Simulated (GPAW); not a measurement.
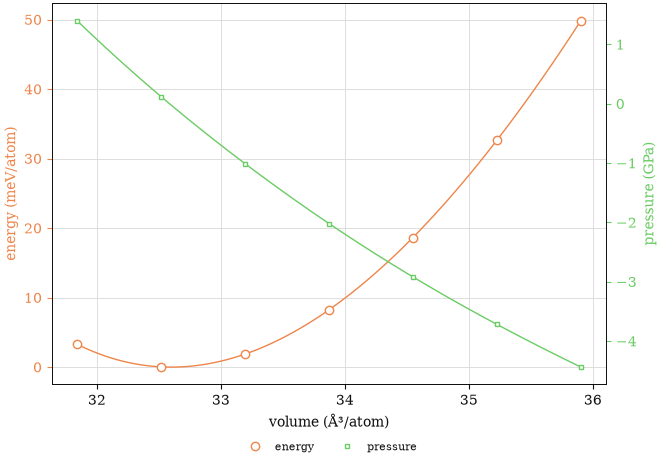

The picture above shows the energy and pressure against volume for Bi₂Te₃, space group R-3m (No. 166).

Cell as given: a = 10.476 Å, b = 10.476 Å, c = 10.476 Å, α = 24.17°, β = 24.17°, γ = 24.17°; 5 atoms.

Calculation (GPAW 26.7.0): PAW DFT in plane waves, on a grid or in atomic orbitals, no spin polarisation; energies at scaled volumes of the given cell, shape and fractions fixed, counted from the fit's minimum, third-order Birch-Murnaghan fit. Level: LDA.

- k mesh: 5×5×5
- occupations: Fermi–Dirac
- smearing width: 0.05 eV
- potentials: GPAW PAW data sets (gpaw data 1.2.1)
- wave cutoff: 600 eV
- program settings: basis pw

Question: Give the fitted equation-of-state parameters.

Answer: A third-order Birch–Murnaghan fit gives V0 = 32.60 Å³/atom, B0 = 57.1 GPa and B′ = 4.6.

Question: How does the pressure vary with volume?

Answer: It falls from 1.40 GPa at volume 31.84 Å³/atom to −4.44 GPa at 35.90 Å³/atom, and changes sign near 32.59 Å³/atom.

Caveats: spin-orbit coupling left out, heavy elements; shape and atomic fractions are frozen while scaling, which makes layered, chain and framework solids too stiff.

The computed values:

```json
{"volume (Å³/atom)": "31.84", "energy (meV/atom)": "3.30", "pressure (GPa)": "1.40"}
{"volume (Å³/atom)": "32.52", "energy (meV/atom)": "0.04", "pressure (GPa)": "0.12"}
{"volume (Å³/atom)": "33.19", "energy (meV/atom)": "1.87", "pressure (GPa)": "-1.01"}
{"volume (Å³/atom)": "33.87", "energy (meV/atom)": "8.23", "pressure (GPa)": "-2.02"}
{"volume (Å³/atom)": "34.55", "energy (meV/atom)": "18.63", "pressure (GPa)": "-2.92"}
{"volume (Å³/atom)": "35.23", "energy (meV/atom)": "32.63", "pressure (GPa)": "-3.72"}
{"volume (Å³/atom)": "35.90", "energy (meV/atom)": "49.83", "pressure (GPa)": "-4.44"}
```

Run time: the LDA equation of state behind this (5 atoms in its input) took 8.3 min of wall time on 4 MPI ranks of Arm Neoverse V2. The host was shared with other jobs, which can slow a run.
